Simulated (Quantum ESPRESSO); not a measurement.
# How the atoms sit in TiO₂

TiO₂, tetragonal, space group P4₂/mnm (No. 136), with a = 4.593 Å and c = 2.940 Å. Cell and atoms were relaxed with PBEsol in Quantum ESPRESSO.

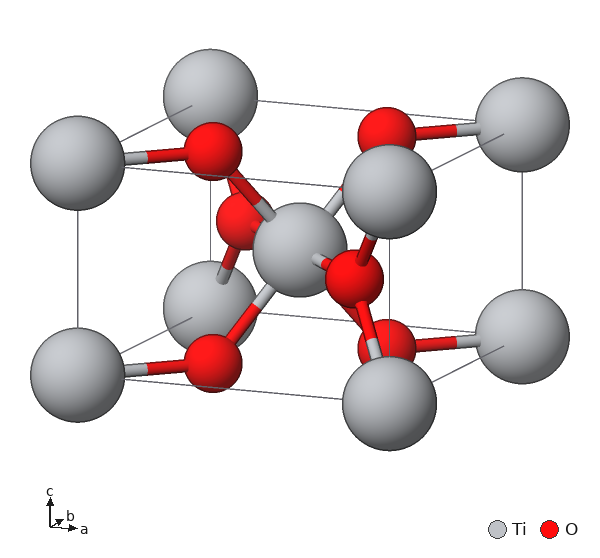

An atom on a face belongs half to this cell, one on an edge a quarter and one at a corner an eighth, since the neighbouring cells share it. That gives:

| element | place | drawn | share of each | atoms |
| --- | --- | --- | --- | --- |
| Ti | at a corner | 8 | 1/8 | 1 |
| Ti | inside | 1 | 1 | 1 |
| O | on a face | 4 | 1/2 | 2 |
| O | inside | 2 | 1 | 2 |

So the cell holds 2 Ti and 4 O, which is two formula units of TiO₂.

Its volume is 62.03 Å³ and the atoms in it weigh 159.73 u, so the density is 159.73 × 1.6605 / 62.03 = 4.28 g/cm³.

The run (Quantum ESPRESSO's pw.x, cell relaxation, PBEsol, TiO2, 6 atoms, k-mesh 5×5×8, cutoff 612.3 eV) took 61 s on 4 MPI ranks of Arm Neoverse V1, shared host.

[This study's Quantum ESPRESSO runs used version 7.5.]
